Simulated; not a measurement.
# ScAl2: symmetry broken, then relaxed, part 3 of 4

The task, for ScAl2: break the symmetry and see whether a relaxation comes back and disturb the structure and relax it again.

DFT PBEsol, scalar-relativistic, plane waves, PAW. Earlier steps stand in the parts before.

### Step 9. Changing settings: lower_state_search standard

Contents of input.yaml:

```yaml
crystal:
  lattice:
    - [0.0, 3.7634024215, 3.7634024215]
    - [3.7634024215, 0.0, 3.7634024215]
    - [3.7634024215, 3.7634024215, 0.0]
  atoms:
    - { symbol: Sc, position: [0.4348695049, 0.558497885, 0.4943978268] }
    - { symbol: Sc, position: [0.6848695049, 0.808497885, 0.7443978268] }
    - { symbol: Al, position: [0.1575652476, 0.0957510575, 0.1278010866] }
    - { symbol: Al, position: [0.6575652476, 0.0957510575, 0.1278010866] }
    - { symbol: Al, position: [0.1575652476, 0.5957510575, 0.1278010866] }
    - { symbol: Al, position: [0.1575652476, 0.0957510575, 0.6278010866] }
basis:
  ecutwfc: 420
kpoints:
  mp_grid: { grid: [8, 8, 8] }
hamiltonian:
  xc: pbesol
scf:
  occupations: { method: gaussian, width: 0.15 }
  lower_state_search: standard
output:
  forces: true
  eigenvalues: true
  stress: true
```

Launch:

```bash
$ dft run input.yaml --threads 2 --pin off --max-ram 5120MiB --backend cpu --events-out ev --progress --plain --runs-dir out
```

Output, shortened:

```text
Warning: RAYON_NUM_THREADS=2 ignored (pool sized by the plan → 2); use --threads N
[...]
Pseudopotentials: kind: paw
Pseudopotential: Sc, paw, valence charge 11, recommended cutoff 420 eV (normal), Sc.paw
Pseudopotential: Al, paw, valence charge 3, recommended cutoff 420 eV (normal), Al.paw
Functional definition: PBEsol
[...]
Crystal: 6 atoms, lattice volume = 106.604 Å³
[...]
  atom   3  Al     0.90647010    -1.11006828     0.01436655
  atom   4  Al     0.37628044    -0.65152257     0.06193107
  atom   5  Al     0.38417173    -0.68129200    -0.22044153
  atom   6  Al     0.86648774    -1.18068206    -0.15097218
[...]
--- Stress (GPa, compression-positive) ---
        4.672125      -1.788952      -0.185254
       -1.788952       7.304354       0.239761
       -0.185254       0.239761       1.657465
  P = ⅓ Tr σ = 4.5446 GPa (45.446 kbar)
--- Band table (eV; the first three rows and the last of 260) ---
[... band rows left out ...]
[...]
```

It took 13 s on 2 threads of Intel Xeon 6975P-C (Granite Rapids), shared host; peak memory 0.8 GiB.

```csv
run,ending,energy change,pressure (GPa),gap (eV),force (eV/Å),cycles,time
step 8,converged,0,4.5,0.00,2.40,6,12 s
variant,converged,0.0 meV/atom,4.5,0.00,2.40,6,13 s
```

The changed input (search for lower states) leaves the energy the same to the digits printed.

### Step 10. Relaxation of the disturbed structure

Contents of input.yaml:

```yaml
crystal:
  lattice:
    - [0.0, 3.7634024215, 3.7634024215]
    - [3.7634024215, 0.0, 3.7634024215]
    - [3.7634024215, 3.7634024215, 0.0]
  atoms:
    - { symbol: Sc, position: [0.4348695049, 0.558497885, 0.4943978268] }
    - { symbol: Sc, position: [0.6848695049, 0.808497885, 0.7443978268] }
    - { symbol: Al, position: [0.1575652476, 0.0957510575, 0.1278010866] }
    - { symbol: Al, position: [0.6575652476, 0.0957510575, 0.1278010866] }
    - { symbol: Al, position: [0.1575652476, 0.5957510575, 0.1278010866] }
    - { symbol: Al, position: [0.1575652476, 0.0957510575, 0.6278010866] }
basis:
  ecutwfc: 420
kpoints:
  mp_grid: { grid: [8, 8, 8] }
hamiltonian:
  xc: pbesol
scf:
  occupations: { method: gaussian, width: 0.15 }
output:
  forces: true
  stress: true
  eigenvalues: true
relax:
  adjacent_minimum: "off"
  f_tol: 0.01
  max_steps: 80
  cell: { stress_tol: 0.1 }
```

Launch:

```bash
$ dft run input.yaml --threads 2 --pin off --max-ram 5120MiB --backend cpu --events-out ev --progress --plain --runs-dir out
```

Output:

```text
Warning: RAYON_NUM_THREADS=2 ignored (pool sized by the plan → 2); use --threads N
Engine: dft, x86_64-unknown-linux-gnu
Pseudopotentials: kind: paw
Pseudopotential: Sc, paw, valence charge 11, recommended cutoff 420 eV (normal), Sc.paw
Pseudopotential: Al, paw, valence charge 3, recommended cutoff 420 eV (normal), Al.paw
Functional definition: PBEsol
  exchange = pbesol_x
  correlation = pbesol_c
Crystal: 6 atoms, lattice volume = 106.604 Å³
Basis set: ecut = 420 eV, 2085 PW (Γ), exchange–correlation on 72×72×72 points (8 copies of the dense FFT grid, shifted against one another)
Bands: 23, of which v1, the nominal top of the filled ones, is band 17 counted from 1 (16 counted from 0)
Symmetry: 1 space group operations
Space group: P1 (ITA 1), of the structure as read, at distance tolerance 4.7e-5 Å
k-points: 260 of 512 (time reversal used)
Non-local potential: Sc, projectors of the file, l = 0: 3, l = 1: 2, l = 2: 3, l = 3: 1
Non-local potential: Al, projectors of the file, l = 0: 2, l = 1: 2, l = 2: 1
PAW form: soft (Blöchl's): semilocal exchange-correlation on the pseudo side does not see the compensation charge
PAW frozen core: Sc, regenerated for the run's functional, and the local potential with it (the file was generated under x = pbe(κ = 0.804, μ = 0.2195149727645171), c = pbe(β = 0.06672455060314922))
PAW frozen core: Al, regenerated for the run's functional, and the local potential with it (the file was generated under x = pbe(κ = 0.804, μ = 0.2195149727645171), c = pbe(β = 0.06672455060314922))
PAW one-centre angular grid: Sc, 590 points (default); XC on 64 Gauss nodes
PAW one-centre angular grid: Al, 110 points (default); XC on 64 Gauss nodes
Initial density: superposition of atomic densities (neutral atoms: chi_scale 0, normalization atom), corrected by the library's trained network
Initial wavefunctions: pseudopotential atomic-orbital guess
Functional: x = pbesol(κ = 0.804, μ = 0.12345679012345678), c = pbesol(β = 0.046)
SCF iter   1: F=—  HF=-6322.870374 eV  |F-HF|=—  |Δ(HF+E_count)|=         —  Δρ=3.32e-3  dr2=1.18e-2  ethr=1.77e-3  ⟨swp⟩=6.0  Hψ=30999  notcnv=0
preconditioner: auto → Kerker (q_TF=auto, 2.255 Å⁻¹)  [metal: Δε(μ)=0.002 eV  Ē_g=5.025 eV  σ=0.150 eV  W_gap=0.01  n_scr=14 (ndim 8)  ℏωp=15.3 eV  f_vac=0.000  D(μ)=3.55/eV (n_scr^D=26)]
SCF iter   2: F=—  HF=-6322.867819 eV  |F-HF|=—  |Δ(HF+E_count)|=   2.56e-3  Δρ=1.52e-3  dr2=2.48e-3  ethr=3.46e-5  ⟨swp⟩=2.0  Hψ=11624  notcnv=0
SCF iter   3: F=—  HF=-6322.867288 eV  |F-HF|=—  |Δ(HF+E_count)|=   5.31e-4  Δρ=3.66e-4  dr2=2.08e-4  ethr=7.30e-6  ⟨swp⟩=3.0  Hψ=10402  notcnv=0
SCF iter   4: F=—  HF=-6322.867251 eV  |F-HF|=—  |Δ(HF+E_count)|=   3.70e-5  Δρ=4.10e-5  dr2=2.23e-6  ethr=6.11e-7  ⟨swp⟩=2.0  Hψ=7669  notcnv=0
SCF iter   5: F=—  HF=-6322.867269 eV  |F-HF|=—  |Δ(HF+E_count)|=   1.80e-5  Δρ=1.12e-5  dr2=1.59e-7  ethr=6.55e-9  ⟨swp⟩=2.3  Hψ=8444  notcnv=0
SCF iter   6: F=-6322.867269 eV  HF=-6322.867269 eV  |F-HF|=2.10e-9  |Δ(HF+E_count)|=   1.45e-8  Δρ=2.46e-6  dr2=6.58e-9  ethr=2.94e-10  ⟨swp⟩=7.9  Hψ=22704  notcnv=0
SCF 1 converged in 6 iterations: F = -6322.867269 eV  dr2 = 6.58e-9
relax step   1: F+E_penalty+E_count = -6322.86726922 eV  Δ(F+E_penalty+E_count) = +0.000e0 eV  max|allowed force component| = 1.872e0 eV/Å  Δτ_max = 0.0000 Å  P = +4.545 GPa  Ω = 106.604 Å³  (6 SCF iters, dr2 threshold 1.00e-7 eV, accepted)
Crystal: 6 atoms, lattice volume = 107.632 Å³
Basis set: ecut = 420 eV, 2087 PW (Γ), exchange–correlation on 72×72×72 points (8 copies of the dense FFT grid, shifted against one another)
Initial density: handed on by an earlier stage of this run
Initial wavefunctions: those handed on with the density
iter 1 solved again at ethr=1.50e-3 eV; its pass at ethr=3.10e-3 eV (dr2=5.09e-1 eV) is discarded
SCF iter   1: F=—  HF=-6323.871872 eV  |F-HF|=—  |Δ(HF+E_count)|=         —  Δρ=1.28e-2  dr2=5.10e-1  ethr=1.50e-3  ⟨swp⟩=1.0  Hψ=39052  notcnv=0
preconditioner: auto → Kerker (q_TF=auto, 2.252 Å⁻¹)  [metal: Δε(μ)=0.003 eV  Ē_g=5.024 eV  σ=0.150 eV  W_gap=0.01  n_scr=14 (ndim 8)  ℏωp=15.2 eV  f_vac=0.000  D(μ)=4.35/eV (n_scr^D=26)]
SCF iter   2: F=—  HF=-6323.772887 eV  |F-HF|=—  |Δ(HF+E_count)|=   9.90e-2  Δρ=7.28e-3  dr2=1.90e-1  ethr=1.50e-3  ⟨swp⟩=1.0  Hψ=5980  notcnv=0
SCF iter   3: F=—  HF=-6323.716115 eV  |F-HF|=—  |Δ(HF+E_count)|=   5.68e-2  Δρ=7.43e-4  dr2=9.24e-4  ethr=5.59e-4  ⟨swp⟩=2.0  Hψ=8061  notcnv=0
SCF iter   4: F=—  HF=-6323.715894 eV  |F-HF|=—  |Δ(HF+E_count)|=   2.21e-4  Δρ=2.48e-4  dr2=7.83e-5  ethr=2.72e-6  ⟨swp⟩=2.0  Hψ=8423  notcnv=0
SCF iter   5: F=—  HF=-6323.715890 eV  |F-HF|=—  |Δ(HF+E_count)|=   3.69e-6  Δρ=5.34e-5  dr2=3.55e-6  ethr=2.30e-7  ⟨swp⟩=2.6  Hψ=9994  notcnv=0
SCF iter   6: F=-6323.715889 eV  HF=-6323.715889 eV  |F-HF|=8.05e-8  |Δ(HF+E_count)|=   8.37e-7  Δρ=1.02e-5  dr2=1.17e-7  ethr=1.76e-9  ⟨swp⟩=7.5  Hψ=28217  notcnv=0
SCF 2 converged in 6 iterations: F = -6323.715889 eV  dr2 = 1.17e-7
relax step   2: F+E_penalty+E_count = -6323.71588903 eV  Δ(F+E_penalty+E_count) = -8.486e-1 eV  max|allowed force component| = 6.284e-1 eV/Å  Δτ_max = 0.1947 Å  P = -0.036 GPa  Ω = 107.632 Å³  energy of the carried Pulay correction = -2.538e-4 eV  (6 SCF iters, dr2 threshold 6.00e-7 eV, accepted)
Crystal: 6 atoms, lattice volume = 105.669 Å³
iter 1 solved again at ethr=6.86e-4 eV; its pass at ethr=3.10e-3 eV (dr2=2.33e-1 eV) is discarded
SCF iter   1: F=—  HF=-6323.963710 eV  |F-HF|=—  |Δ(HF+E_count)|=         —  Δρ=8.45e-3  dr2=2.40e-1  ethr=6.86e-4  ⟨swp⟩=1.0  Hψ=38117  notcnv=0
preconditioner: auto → Kerker (q_TF=auto, 2.258 Å⁻¹)  [metal: Δε(μ)=0.048 eV  Ē_g=5.086 eV  σ=0.150 eV  W_gap=0.18  n_scr=14 (ndim 8)  ℏωp=15.3 eV  f_vac=0.000  D(μ)=4.36/eV (n_scr^D=26)]
SCF iter   2: F=—  HF=-6323.917366 eV  |F-HF|=—  |Δ(HF+E_count)|=   4.63e-2  Δρ=5.03e-3  dr2=9.41e-2  ethr=6.86e-4  ⟨swp⟩=1.0  Hψ=5980  notcnv=0
SCF iter   3: F=—  HF=-6323.889074 eV  |F-HF|=—  |Δ(HF+E_count)|=   2.83e-2  Δρ=4.62e-4  dr2=1.30e-4  ethr=2.77e-4  ⟨swp⟩=2.0  Hψ=8083  notcnv=0
SCF iter   4: F=—  HF=-6323.889115 eV  |F-HF|=—  |Δ(HF+E_count)|=   4.13e-5  Δρ=1.46e-4  dr2=2.12e-5  ethr=3.82e-7  ⟨swp⟩=3.0  Hψ=10871  notcnv=0
SCF iter   5: F=—  HF=-6323.889114 eV  |F-HF|=—  |Δ(HF+E_count)|=   1.38e-6  Δρ=3.26e-5  dr2=9.91e-7  ethr=6.24e-8  ⟨swp⟩=2.1  Hψ=9772  notcnv=0
SCF iter   6: F=-6323.889114 eV  HF=-6323.889114 eV  |F-HF|=1.16e-8  |Δ(HF+E_count)|=   1.89e-7  Δρ=4.29e-6  dr2=2.13e-8  ethr=1.76e-9  ⟨swp⟩=6.4  Hψ=25250  notcnv=0
SCF 3 converged in 6 iterations: F = -6323.889114 eV  dr2 = 2.13e-8
relax step   3: F+E_penalty+E_count = -6323.88911380 eV  Δ(F+E_penalty+E_count) = -1.732e-1 eV  max|allowed force component| = 1.847e-2 eV/Å  Δτ_max = 0.1491 Å  P = +0.840 GPa  Ω = 105.669 Å³  energy of the carried Pulay correction = +2.327e-4 eV  (6 SCF iters, dr2 threshold 6.00e-7 eV, accepted)
Crystal: 6 atoms, lattice volume = 106.614 Å³
iter 1 solved again at ethr=3.76e-7 eV; its pass at ethr=3.10e-3 eV (dr2=1.28e-4 eV) is discarded
SCF iter   1: F=—  HF=-6323.892252 eV  |F-HF|=—  |Δ(HF+E_count)|=         —  Δρ=3.00e-4  dr2=1.45e-4  ethr=3.76e-7  ⟨swp⟩=2.2  Hψ=35248  notcnv=0
preconditioner: auto → Kerker (q_TF=auto, 2.255 Å⁻¹)  [metal: Δε(μ)=0.063 eV  Ē_g=5.053 eV  σ=0.150 eV  W_gap=0.23  n_scr=14 (ndim 8)  ℏωp=15.3 eV  f_vac=0.000  D(μ)=4.40/eV (n_scr^D=26)]
SCF iter   2: F=—  HF=-6323.892219 eV  |F-HF|=—  |Δ(HF+E_count)|=   3.28e-5  Δρ=1.87e-4  dr2=5.79e-5  ethr=3.76e-7  ⟨swp⟩=1.0  Hψ=5980  notcnv=0
SCF iter   3: F=—  HF=-6323.892193 eV  |F-HF|=—  |Δ(HF+E_count)|=   2.65e-5  Δρ=3.36e-5  dr2=1.45e-6  ethr=1.70e-7  ⟨swp⟩=2.6  Hψ=8165  notcnv=0
iter 4 did not close the SCF: its close was put off for the readings that it lacked (scf_convergence_deferred on its scf_iter line)
SCF iter   4: F=-6323.892192 eV  HF=-6323.892192 eV  |F-HF|=3.37e-8  |Δ(HF+E_count)|=   5.26e-7  Δρ=7.38e-6  dr2=5.83e-8  ethr=4.27e-9  ⟨swp⟩=2.8  Hψ=9560  notcnv=0
iter 5 did not close the SCF: its close was put off for the readings that it lacked (scf_convergence_deferred on its scf_iter line)
SCF iter   5: F=-6323.892192 eV  HF=-6323.892192 eV  |F-HF|=2.05e-9  |Δ(HF+E_count)|=   2.19e-8  Δρ=1.42e-6  dr2=3.32e-9  ethr=1.71e-10  ⟨swp⟩=2.7  Hψ=9759  notcnv=0
SCF iter   6: F=-6323.892192 eV  HF=-6323.892192 eV  |F-HF|=3.18e-11  |Δ(HF+E_count)|=  6.58e-10  Δρ=2.50e-7  dr2=6.03e-11  ethr=9.78e-12  ⟨swp⟩=1.1  Hψ=15000  notcnv=0
SCF 4 converged in 6 iterations: F = -6323.892192 eV  dr2 = 6.03e-11
relax step   4: F+E_penalty+E_count = -6323.89219234 eV  Δ(F+E_penalty+E_count) = -3.079e-3 eV  max|allowed force component| = 1.314e-3 eV/Å  Δτ_max = 0.0029 Å  P = -0.002 GPa  Ω = 106.614 Å³  energy of the carried Pulay correction = -2.667e-6 eV  (6 SCF iters, dr2 threshold 6.00e-7 eV, accepted)
Initial wavefunctions: pseudopotential atomic-orbital guess (no wavefunctions were taken with the density)
iter 1 solved again at ethr=1.35e-7 eV; its pass at ethr=3.10e-3 eV (dr2=4.58e-5 eV) is discarded
SCF iter   1: F=—  HF=-6323.892165 eV  |F-HF|=—  |Δ(HF+E_count)|=         —  Δρ=8.76e-7  dr2=1.58e-9  ethr=1.35e-7  ⟨swp⟩=3.1  Hψ=45215  notcnv=0
eigensolver tolerance schedule: the retry pair's looser diagonalisation over-reported the residual by 28878.39 of it (diagonalisation noise at an unbounded share of the residual, at the tolerance the schedule requests for it); recorded, not acted on — ethr = c·dr2/N_el stays at c = 1.0e-1
preconditioner: auto → Kerker (q_TF=auto, 2.255 Å⁻¹)  [metal: Δε(μ)=0.065 eV  Ē_g=5.053 eV  σ=0.150 eV  W_gap=0.23  n_scr=14 (ndim 8)  ℏωp=15.3 eV  f_vac=0.000  D(μ)=4.39/eV (n_scr^D=26)]
SCF iter   2: F=—  HF=-6323.892187 eV  |F-HF|=—  |Δ(HF+E_count)|=   2.17e-5  Δρ=5.56e-7  dr2=5.73e-10  ethr=4.66e-12  ⟨swp⟩=2.9  Hψ=11097  notcnv=0
iter 3 did not close the SCF: its close was put off for the readings that it lacked (scf_convergence_deferred on its scf_iter line)
SCF iter   3: F=-6323.892187 eV  HF=-6323.892187 eV  |F-HF|=1.70e-10  |Δ(HF+E_count)|=  4.55e-11  Δρ=3.59e-7  dr2=2.26e-10  ethr=1.68e-12  ⟨swp⟩=1.0  Hψ=5980  notcnv=0
iter 4 did not close the SCF: its close was put off for the readings that it lacked (scf_convergence_deferred on its scf_iter line)
SCF iter   4: F=-6323.892187 eV  HF=-6323.892187 eV  |F-HF|=3.64e-12  |Δ(HF+E_count)|=  2.73e-11  Δρ=6.19e-8  dr2=4.71e-12  ethr=1.00e-12  ⟨swp⟩=2.1  Hψ=7006  notcnv=0
iter 5 did not close the SCF: its close was put off for the readings that it lacked (scf_convergence_deferred on its scf_iter line)
SCF iter   5: F=-6323.892187 eV  HF=-6323.892187 eV  |F-HF|=3.64e-12  |Δ(HF+E_count)|=    0.00e0  Δρ=2.48e-8  dr2=1.30e-12  ethr=1.00e-12  ⟨swp⟩=1.0  Hψ=5980  notcnv=0
iter 6 did not close the SCF: its close was put off for the readings that it lacked (scf_convergence_deferred on its scf_iter line)
SCF iter   6: F=-6323.892187 eV  HF=-6323.892187 eV  |F-HF|=1.82e-12  |Δ(HF+E_count)|=    0.00e0  Δρ=1.35e-8  dr2=4.24e-13  ethr=1.00e-12  ⟨swp⟩=1.0  Hψ=5980  notcnv=0
SCF iter   7: F=-6323.892187 eV  HF=-6323.892187 eV  |F-HF|=9.09e-13  |Δ(HF+E_count)|=  2.73e-12  Δρ=8.07e-9  dr2=1.60e-13  ethr=1.00e-12  ⟨swp⟩=1.1  Hψ=13142  notcnv=0
SCF 5 converged in 7 iterations: F = -6323.892187 eV  dr2 = 1.60e-13
relax step   5: F+E_penalty+E_count = -6323.89218685 eV  Δ(F+E_penalty+E_count) = +5.493e-6 eV  max|allowed force component| = 1.311e-3 eV/Å  Δτ_max = 0.0000 Å  P = -0.002 GPa  Ω = 106.614 Å³  stress off target by 2.49e-2 GPa  SCF on the basis re-selected at this cell (its energy is not comparable with the rows above)  (7 SCF iters)
basis re-selected at this cell: Δ(F+E_penalty+E_count) = +5.493e-6 eV, ΔP = -0.000 GPa vs the last step (what re-selecting the basis moved, of the pressure what is left beyond the Pulay correction that the steps carried, after the strain that the cell walked since its last selection, with what the two solves' SCF thresholds leave and, on support functions, any second-order correction that the steps lacked; it is no measure of the basis error at this ecutwfc). This SCF's stress stands 2.49e-2 GPa from its target on what of the cell is left free (relax.cell.stress_tol is 1.00e-1 GPa) and its largest allowed force component is 1.31e-3 eV/Å (relax.f_tol is 1.00e-2 eV/Å): within both
SCF converged after 7 iterations
Free energy (F): -6323.892187 eV
Harris-Foulkes:  -6323.892187 eV  (|F-HF|=9.09e-13)
Internal energy: -6323.842746 eV  (E = F + TS)
E sigma→0 (E₀):  -6323.867467 eV
Entropy (-TS):   -0.049440 eV (-8.240 meV/atom)
Fermi energy:    9.076417 eV
--- Per-component energies (eV) ---
  E_band       = -283.090296
  E_kinetic    = 617.617339
  E_local      = -1943.566592  (includes V_loc(G=0)·N_el)
  E_nonlocal   = 210.072096
  E_hartree    = 728.414088
  E_xc         = -366.489250
  E_vxc        = -376.563724  (∫ρ·V_xc dr)
  E_paw        = -3684.093082  (= ΣΔE_a)
  E_vpaw       = -247.477588  (= ΣTr[D̂ρ^β])
  E_aug_tail   = 0.000012  (compensation charges beyond the density's cutoff)
  E_ewald      = -1886.131964
  E_core_change = 0.334606  (= ΣΔE_core)
  E_smearing   = -0.049440  (= −TS)
  E_closure    = 0.000000  (closes the sum)
  Σ components = -6323.892187   (vs F -6323.892187, Δ=0.00e0)
--- Forces (eV/Å), atoms counted from 1 ---
  atom   1  Sc    -0.00005831     0.00047467    -0.00127495
  atom   2  Sc    -0.00039458     0.00072202     0.00131136
  atom   3  Al     0.00068642    -0.00081398     0.00044088
  atom   4  Al    -0.00040679     0.00025884    -0.00092664
  atom   5  Al    -0.00056551     0.00028387     0.00084896
  atom   6  Al     0.00073880    -0.00092545    -0.00039961
  max |Σ_I F_I| component: 4.37e-8 eV/Å
--- Stress (GPa, compression-positive) ---
       -0.001328       0.024003       0.001510
        0.024003       0.002821      -0.002606
        0.001510      -0.002606      -0.008420
  P = ⅓ Tr σ = -0.0023 GPa (-0.023 kbar)
--- Band table (eV; the first three rows and the last of 260) ---
  k-point 0: bands = ["-40.0073", "-39.9651", "-18.7871", "-18.7870", "-18.7868", "-18.6735", "-18.6733", "-18.6732", "-0.6418", "5.0778", "6.5495", "6.5507", "6.5520", "6.6593", "6.6605", "6.6622", "7.3671", "7.3675", "9.4259", "11.2225", "11.2231", "11.2235", "11.9001"]
  k-point 1: bands = ["-40.0061", "-39.9663", "-18.7892", "-18.7890", "-18.7870", "-18.6739", "-18.6714", "-18.6712", "-0.5262", "4.5512", "5.9510", "6.1607", "6.1620", "6.8805", "6.8818", "7.5954", "7.6670", "7.6675", "9.8694", "10.9138", "11.2426", "11.2432", "11.8419"]
  k-point 2: bands = ["-40.0029", "-39.9695", "-18.7941", "-18.7939", "-18.7872", "-18.6752", "-18.6666", "-18.6664", "-0.1920", "3.5210", "5.6070", "5.7733", "5.7743", "7.0338", "7.0349", "8.2355", "8.2368", "8.5903", "10.1621", "10.9060", "11.2741", "11.2746", "11.6210"]
  k-point 259: bands = ["-39.9967", "-39.9757", "-18.8005", "-18.8003", "-18.7880", "-18.6766", "-18.6604", "-18.6602", "0.6527", "2.0102", "5.3934", "5.4396", "5.4404", "7.2095", "7.2110", "8.7210", "8.9391", "8.9405", "10.7574", "10.7579", "11.0262", "11.7109", "12.0209"]
--- Relaxed structure (4 steps of the walk, 4 accepted, 1 SCFs on fresh bases) ---
  F+E_penalty+E_count = -6323.89218685 eV   max|allowed force component| = 1.311e-3 eV/Å   (the final SCF, on the basis selected at the relaxed cell)
  cell:  # Å, volume = 106.6144 Å³
    - [-0.0006787651378464846, 3.7634754052974544, 3.763744225867072]
    - [3.7634659586281285, -0.0005702328460697451, 3.7636356935752953]
    - [3.7628663166485543, 3.7627672310261033, 2.94091335045479e-5]
  atoms:
    - { symbol: Sc, position: [0.5000037681669309, 0.5000328516701862, 0.49997274900889976] }
    - { symbol: Sc, position: [0.7499568524368502, 0.750004714733649, 0.7500113799180278] }
    - { symbol: Al, position: [0.12504808231602182, 0.12492712501537927, 0.12502465928007495] }
    - { symbol: Al, position: [0.6250087399558649, 0.12509785909505816, 0.12493906362351348] }
    - { symbol: Al, position: [0.12490147413655595, 0.6249935135155577, 0.12505237239812872] }
    - { symbol: Al, position: [0.12508108318777644, 0.12494393597016945, 0.6249997757713559] }
```

Wall time 71 s (2 threads of Intel Xeon 6975P-C (Granite Rapids), shared host); peak memory 0.87 GiB.

Relaxation path:

| step | E - E(step 1) (eV/cell) | largest force component (eV/Å) | pressure (GPa) | volume (Å³) |
| --- | --- | --- | --- | --- |
| 1 | 0.0000 | 1.8722 | 4.54 | 106.60 |
| 2 | -0.8486 | 0.6284 | -0.04 | 107.63 |
| 3 | -1.0218 | 0.0185 | 0.84 | 105.67 |
| 4 | -1.0249 | 0.0013 | 0.00 | 106.61 |
| 5 | -1.0249 | 0.0013 | 0.00 | 106.61 |

Step 1 is the start. Step 5 repeats the geometry before it on a plane-wave basis chosen anew for that cell, so its energy need not be comparable with the rows above.

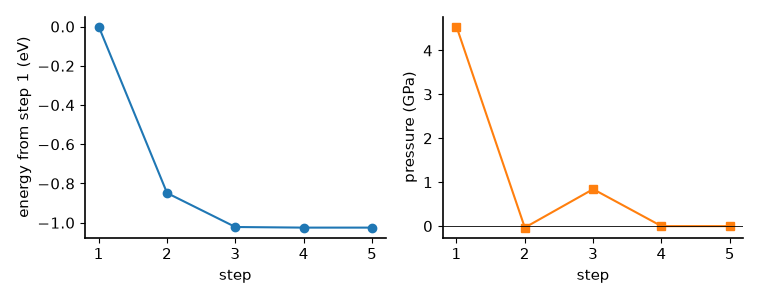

Energy and pressure along the relaxation.

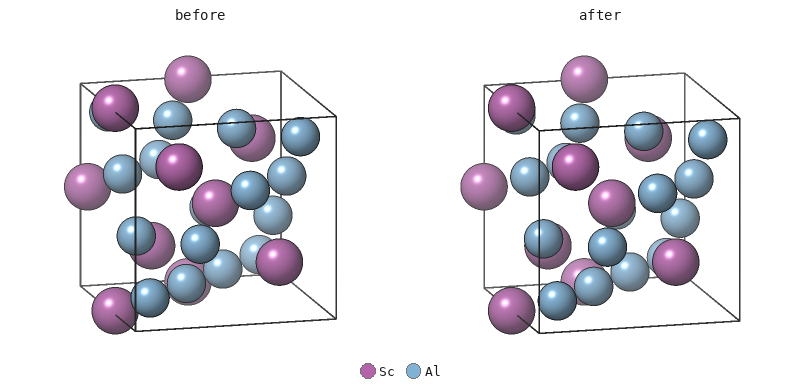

The structure before (left) and after (right) the relaxation, drawn at the same scale.

|  | before | after | change |
| --- | --- | --- | --- |
| a (Å) | 5.322 | 5.323 | 0.0 % |
| b (Å) | 5.322 | 5.322 | 0.0 % |
| c (Å) | 5.322 | 5.321 | 0.0 % |
| volume (Å³/atom) | 17.77 | 17.77 | 0.0 % |
| shortest distance (Å) | 2.661 | 2.661 | 0.0 % |
| space group (0.01 Å) | P1 | Fd-3m | changed |

(Continued in part 4 of 4.)
